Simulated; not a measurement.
**FeNi (P4/mmm): energies of spin spirals**

Does FeNi (P4/mmm) lower its energy by twisting its moments into a spiral?

Method: DFT LDA, scalar-relativistic, plane waves, PAW.

1 further run of the same task is left out (set aside as unsound or not needed).

## Step 1: The starting structure

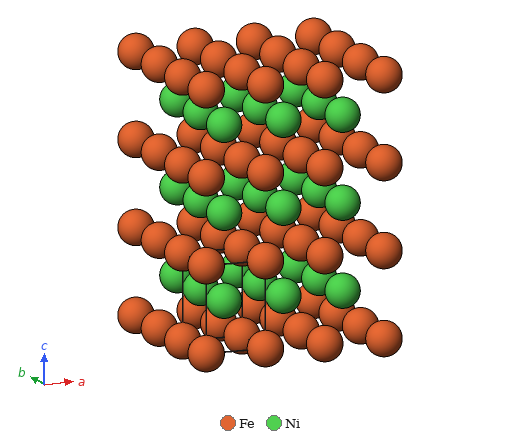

The starting structure, seen slightly off an axis (iron orange, nickel green). 3×3×3 cells are drawn. Atoms on the faces are drawn again on the opposite ones.

As a file:

```cif
data_structure
_symmetry_space_group_name_H-M 'P 1'
_symmetry_Int_Tables_number 1
_cell_length_a 2.5330
_cell_length_b 2.5330
_cell_length_c 3.5820
_cell_angle_alpha 90.000
_cell_angle_beta 90.000
_cell_angle_gamma 90.000
_cell_volume 22.98
loop_
_atom_site_label
_atom_site_type_symbol
_atom_site_fract_x
_atom_site_fract_y
_atom_site_fract_z
_atom_site_occupancy
Fe1 Fe 0.00000 0.00000 0.00000 1
Ni1 Ni 0.50000 0.50000 0.50000 1
```

The cell is the deposited one, not relaxed. An earlier run on this cell at LDA gave -19.67 GPa at 11.491 Å³/atom (14×14×10 mesh), metallic, moments in the atoms' spheres Fe 2.59; Ni 0.66 μB. The cell is stretched at this level.

## Step 2: Flat spin spiral, q = 0 Γ

input.yaml reads:

```yaml
crystal:
  lattice:
    - [2.5329988685, 0.0, 0.0]
    - [0.0, 2.5329988685, 0.0]
    - [0.0, 0.0, 3.5819983999]
  atoms:
    - { symbol: Fe, position: [0.0, 0.0, 0.0], spin: 2.85, spin_axis: [1.0, 0.0, 0.0] }
    - { symbol: Ni, position: [0.5, 0.5, 0.5], spin: 0.73, spin_axis: [1.0, 0.0, 0.0] }
basis:
  ecutwfc: 420
  ecutrho_ratio: 4
kpoints:
  mp_grid: { grid: [14, 14, 10] }
hamiltonian:
  xc: lda
scf:
  occupations: { method: gaussian, width: 0.05 }
output:
  forces: true
  stress: false
  eigenvalues: true
  populations: true
magnetization:
  noncollinear: true
  spin_orbit: false
  spin_spiral: { q: [0, 0, 0] }
```

Run with:

```sh
> dft run input.yaml --threads 4 --pin off --max-ram 9216MiB --backend cpu --events-out ev --progress --plain --runs-dir out
```

Output, cut to the lines that bear on the results:

```text
Warning: RAYON_NUM_THREADS=4 ignored (pool sized by the plan → 4); use --threads N
[...]
Pseudopotentials: kind: paw
Pseudopotential: Fe, paw, valence charge 16, recommended cutoff 420 eV (normal), Fe.paw
Pseudopotential: Ni, paw, valence charge 18, recommended cutoff 420 eV (normal), Ni.paw
Functional definition: SPW92
[...]
Crystal: 2 atoms, lattice volume = 22.982 Å³
Basis set: ecut = 420 eV, 451 PW (Γ)
Bands: 42, of which v1, the nominal top of the filled ones, is band 34 counted from 1 (33 counted from 0)
Symmetry: 16 space group operations
k-points: 216 of 1960
Spin spiral: q = (0, 0, 0) of the reciprocal vectors; moments are told in the frame that turns with it, a site's in that at the site
[...]
Starting moments: Σ|m| = 3.58 μB on 2 of 2 sites
[...]
SCF iter   1: F=—  HF=-10193.297530 eV  |F-HF|=—  |Δ(HF+E_count)|=         —  Δρ=1.03e-1  dr2=2.14e0  dr2_m=8.27e-2  ethr=3.10e-3  |M|=3.20e0 ∫|m|=3.27e0 μB  |m|>n=0.0e0 m-floor=0.0e0 τ_xc=1.4e-32  β_m=0.30  ⟨swp⟩=4.8  Hψ=27942  notcnv=0  defer=24
[...]
spin-set hold released at iteration 6 (site moments contracting): the magnetisation degrees of freedom join the quasi-Newton model from the next iteration; the mixer history was flushed
[...]
SCF iter  15: F=-10193.243612 eV  HF=-10193.243612 eV  |F-HF|=5.57e-9  |Δ(HF+E_count)|=   2.22e-8  Δρ=5.39e-6  dr2=6.68e-9  dr2_m=1.53e-9  ethr=2.94e-10  |M|=3.21e0 ∫|m|=3.41e0 μB  |m|>n=0.0e0 m-floor=0.0e0 τ_xc=2.0e-24  ⟨swp⟩=7.9  Hψ=37597  notcnv=0
[...]
SCF converged after 15 iterations
Magnetization: |M| = 3.2056 μB,  M = (+3.2056, +0.0000, +0.0000) μB
Absolute magnetization: 3.4086 μB (∫|m|, with the PAW one-centre terms)
  site 0: m = (+2.5944, +0.0000, +0.0000) μB, |m| = 2.5944 μB  (R = 1.04 Å)
  site 1: m = (+0.6592, +0.0000, +0.0000) μB, |m| = 0.6592 μB  (R = 1.04 Å)
Free energy (F): -10193.243612 eV
[...]
E sigma→0 (E₀):  -10193.243056 eV
Entropy (-TS):   -0.001112 eV (-0.556 meV/atom)
Fermi energy:    17.341222 eV
[...]
--- Forces (eV/Å), atoms counted from 1 ---
  atom   1  Fe     0.00000000     0.00000000     0.00000000
  atom   2  Ni    -0.00000000     0.00000000     0.00000000
[...]
--- Band table (eV; the first three rows and the last of 216) ---
[...]
--- Löwdin populations: 2 sites ---
  site symbol       q [e]
     0     Fe     15.7837
     1     Ni     17.7739
  spilling = 0.013011 (of n_electrons = 34.000000)
```

Run time: 28 s. Hardware: 4 threads of Arm Neoverse V1, shared host; peak memory 0.68 GiB.

This gives: metallic, moments in the atoms' spheres Fe 2.59; Ni 0.66 μB.

## Step 3: Flat spin spiral, q = 1 X

input.yaml: that of step 2 with these lines changed.

```diff
@@ -25,2 +25,2 @@
   spin_orbit: false
-  spin_spiral: { q: [0, 0, 0] }
+  spin_spiral: { q: [0.0, 0.5, 0.0] }
```

Run with:

```sh
> dft run input.yaml --threads 4 --pin off --max-ram 9216MiB --backend cpu --events-out ev --progress --plain --runs-dir out
```

Output, cut to the lines that bear on the results:

```text
Warning: RAYON_NUM_THREADS=4 ignored (pool sized by the plan → 4); use --threads N
[...]
Pseudopotentials: kind: paw
Pseudopotential: Fe, paw, valence charge 16, recommended cutoff 420 eV (normal), Fe.paw
Pseudopotential: Ni, paw, valence charge 18, recommended cutoff 420 eV (normal), Ni.paw
Functional definition: SPW92
[...]
Crystal: 2 atoms, lattice volume = 22.982 Å³
Basis set: ecut = 420 eV, 451 PW (Γ)
Bands: 42, of which v1, the nominal top of the filled ones, is band 34 counted from 1 (33 counted from 0)
Symmetry: 4 space group operations
k-points: 384 of 1960
Spin spiral: q = (0, 0.5, 0) of the reciprocal vectors; moments are told in the frame that turns with it, a site's in that at the site
[...]
Starting moments: Σ|m| = 3.58 μB on 2 of 2 sites
[...]
SCF converged after 20 iterations
Magnetization: |M| = 2.2417 μB,  M = (+2.2417, -0.0000, +0.0000) μB
Absolute magnetization: 2.6116 μB (∫|m|, with the PAW one-centre terms)
  site 0: m = (+2.4474, -0.0000, +0.0000) μB, |m| = 2.4474 μB  (R = 1.04 Å)
  site 1: m = (-0.0000, +0.0000, +0.0000) μB, |m| = 0.0000 μB  (R = 1.04 Å)
Free energy (F): -10193.085303 eV
[...]
E sigma→0 (E₀):  -10193.083425 eV
Entropy (-TS):   -0.003756 eV (-1.878 meV/atom)
Fermi energy:    17.463136 eV
[...]
--- Forces (eV/Å), atoms counted from 1 ---
  atom   1  Fe     0.00000000     0.00000000     0.00000000
  atom   2  Ni     0.00000000     0.00000000     0.00000000
[...]
--- Band table (eV; the first three rows and the last of 384) ---
[...]
--- Löwdin populations: 2 sites ---
  site symbol       q [e]
     0     Fe     15.7654
     1     Ni     17.7969
  spilling = 0.012874 (of n_electrons = 34.000000)
```

Run time: 70 s. Hardware: 4 threads of Arm Neoverse V1, shared host; peak memory 0.96 GiB.

In short: no gap, moments in the atoms' spheres Fe 2.45 μB.

## Step 4: Flat spin spiral, q = 1 M

input.yaml: that of step 3 with these lines changed.

```diff
@@ -25,2 +25,2 @@
   spin_orbit: false
-  spin_spiral: { q: [0.0, 0.5, 0.0] }
+  spin_spiral: { q: [0.5, 0.5, 0.0] }
```

Run with:

```sh
> dft run input.yaml --threads 4 --pin off --max-ram 9216MiB --backend cpu --events-out ev --progress --plain --runs-dir out
```

Output, cut to the lines that bear on the results:

```text
Warning: RAYON_NUM_THREADS=4 ignored (pool sized by the plan → 4); use --threads N
[...]
Pseudopotentials: kind: paw
Pseudopotential: Fe, paw, valence charge 16, recommended cutoff 420 eV (normal), Fe.paw
Pseudopotential: Ni, paw, valence charge 18, recommended cutoff 420 eV (normal), Ni.paw
Functional definition: SPW92
[...]
Crystal: 2 atoms, lattice volume = 22.982 Å³
Basis set: ecut = 420 eV, 451 PW (Γ)
Bands: 42, of which v1, the nominal top of the filled ones, is band 34 counted from 1 (33 counted from 0)
Symmetry: 4 space group operations
k-points: 342 of 1960
Spin spiral: q = (0.5, 0.5, 0) of the reciprocal vectors; moments are told in the frame that turns with it, a site's in that at the site
[...]
Starting moments: Σ|m| = 3.58 μB on 2 of 2 sites
[...]
SCF converged after 21 iterations
Magnetization: |M| = 1.8244 μB,  M = (+1.8244, -0.0000, +0.0000) μB
Absolute magnetization: 2.2563 μB (∫|m|, with the PAW one-centre terms)
  site 0: m = (+2.1095, -0.0000, +0.0000) μB, |m| = 2.1095 μB  (R = 1.04 Å)
  site 1: m = (-0.0000, -0.0000, +0.0000) μB, |m| = 0.0000 μB  (R = 1.04 Å)
Free energy (F): -10192.896441 eV
[...]
E sigma→0 (E₀):  -10192.892691 eV
Entropy (-TS):   -0.007499 eV (-3.750 meV/atom)
Fermi energy:    17.564124 eV
[...]
--- Forces (eV/Å), atoms counted from 1 ---
  atom   1  Fe     0.00000000     0.00000000     0.00000000
  atom   2  Ni    -0.00000001    -0.00000001     0.00000000
[...]
--- Band table (eV; the first three rows and the last of 342) ---
[...]
--- Löwdin populations: 2 sites ---
  site symbol       q [e]
     0     Fe     15.7878
     1     Ni     17.7742
  spilling = 0.012882 (of n_electrons = 34.000000)
```

Run time: 71 s. Hardware: 4 threads of Arm Neoverse V1, shared host; peak memory 0.89 GiB.

This gives: no gap, moments in the atoms' spheres Fe 2.11 μB.

## Step 5: Flat spin spiral, q = 1 Z

input.yaml: that of step 4 with these lines changed.

```diff
@@ -25,2 +25,2 @@
   spin_orbit: false
-  spin_spiral: { q: [0.5, 0.5, 0.0] }
+  spin_spiral: { q: [0.0, 0.0, 0.5] }
```

Run with:

```sh
> dft run input.yaml --threads 4 --pin off --max-ram 9216MiB --backend cpu --events-out ev --progress --plain --runs-dir out
```

Output, cut to the lines that bear on the results:

```text
Warning: RAYON_NUM_THREADS=4 ignored (pool sized by the plan → 4); use --threads N
[...]
Pseudopotentials: kind: paw
Pseudopotential: Fe, paw, valence charge 16, recommended cutoff 420 eV (normal), Fe.paw
Pseudopotential: Ni, paw, valence charge 18, recommended cutoff 420 eV (normal), Ni.paw
Functional definition: SPW92
[...]
Crystal: 2 atoms, lattice volume = 22.982 Å³
Basis set: ecut = 420 eV, 451 PW (Γ)
Bands: 42, of which v1, the nominal top of the filled ones, is band 34 counted from 1 (33 counted from 0)
Symmetry: 8 space group operations
k-points: 216 of 1960
Spin spiral: q = (0, 0, 0.5) of the reciprocal vectors; moments are told in the frame that turns with it, a site's in that at the site
[...]
Starting moments: Σ|m| = 3.58 μB on 2 of 2 sites
[...]
SCF converged after 21 iterations
Magnetization: |M| = 2.3594 μB,  M = (+2.3594, -0.0000, +0.0000) μB
Absolute magnetization: 2.6599 μB (∫|m|, with the PAW one-centre terms)
  site 0: m = (+2.4867, -0.0000, +0.0000) μB, |m| = 2.4867 μB  (R = 1.04 Å)
  site 1: m = (+0.0000, -0.0000, +0.0000) μB, |m| = 0.0000 μB  (R = 1.04 Å)
Free energy (F): -10193.116703 eV
[...]
E sigma→0 (E₀):  -10193.114397 eV
Entropy (-TS):   -0.004612 eV (-2.306 meV/atom)
Fermi energy:    17.339865 eV
[...]
--- Forces (eV/Å), atoms counted from 1 ---
  atom   1  Fe    -0.00000000     0.00000000     0.00000004
  atom   2  Ni    -0.00000000     0.00000000    -0.00000004
[...]
--- Band table (eV; the first three rows and the last of 216) ---
[...]
--- Löwdin populations: 2 sites ---
  site symbol       q [e]
     0     Fe     15.7696
     1     Ni     17.7994
  spilling = 0.012676 (of n_electrons = 34.000000)
```

Run time: 41 s. Hardware: 4 threads of Arm Neoverse V1, shared host; peak memory 0.7 GiB.

This gives: metallic, moments in the atoms' spheres Fe 2.49 μB.

## Step 6: Flat spin spiral, q = 0.5 X

input.yaml: that of step 5 with these lines changed.

```diff
@@ -25,2 +25,2 @@
   spin_orbit: false
-  spin_spiral: { q: [0.0, 0.0, 0.5] }
+  spin_spiral: { q: [0.0, 0.25, 0.0] }
```

Run with:

```sh
> dft run input.yaml --threads 4 --pin off --max-ram 9216MiB --backend cpu --events-out ev --progress --plain --runs-dir out
```

Output, cut to the lines that bear on the results:

```text
Warning: RAYON_NUM_THREADS=4 ignored (pool sized by the plan → 4); use --threads N
[...]
Pseudopotentials: kind: paw
Pseudopotential: Fe, paw, valence charge 16, recommended cutoff 420 eV (normal), Fe.paw
Pseudopotential: Ni, paw, valence charge 18, recommended cutoff 420 eV (normal), Ni.paw
Functional definition: SPW92
[...]
Crystal: 2 atoms, lattice volume = 22.982 Å³
Basis set: ecut = 420 eV, 451 PW (Γ)
Bands: 42, of which v1, the nominal top of the filled ones, is band 34 counted from 1 (33 counted from 0)
Symmetry: 4 space group operations
k-points: 384 of 1960
Spin spiral: q = (0, 0.25, 0) of the reciprocal vectors; moments are told in the frame that turns with it, a site's in that at the site
[...]
Starting moments: Σ|m| = 3.58 μB on 2 of 2 sites
[...]
SCF converged after 17 iterations
Magnetization: |M| = 2.8647 μB,  M = (+2.8647, -0.0000, +0.0000) μB
Absolute magnetization: 3.1141 μB (∫|m|, with the PAW one-centre terms)
  site 0: m = (+2.5235, -0.0000, +0.0000) μB, |m| = 2.5235 μB  (R = 1.04 Å)
  site 1: m = (+0.4408, -0.0000, +0.0000) μB, |m| = 0.4408 μB  (R = 1.04 Å)
Free energy (F): -10193.152608 eV
[...]
E sigma→0 (E₀):  -10193.151257 eV
Entropy (-TS):   -0.002702 eV (-1.351 meV/atom)
Fermi energy:    17.407180 eV
[...]
--- Forces (eV/Å), atoms counted from 1 ---
  atom   1  Fe     0.00000000    -0.00000000     0.00000000
  atom   2  Ni     0.00000000     0.00000000     0.00000000
[...]
--- Band table (eV; the first three rows and the last of 384) ---
[...]
--- Löwdin populations: 2 sites ---
  site symbol       q [e]
     0     Fe     15.7727
     1     Ni     17.7906
  spilling = 0.012843 (of n_electrons = 34.000000)
```

Run time: 73 s. Hardware: 4 threads of Arm Neoverse V1, shared host; peak memory 0.94 GiB.

In short: metallic, moments in the atoms' spheres Fe 2.52; Ni 0.44 μB.

(Continued in part 2 of 2.)
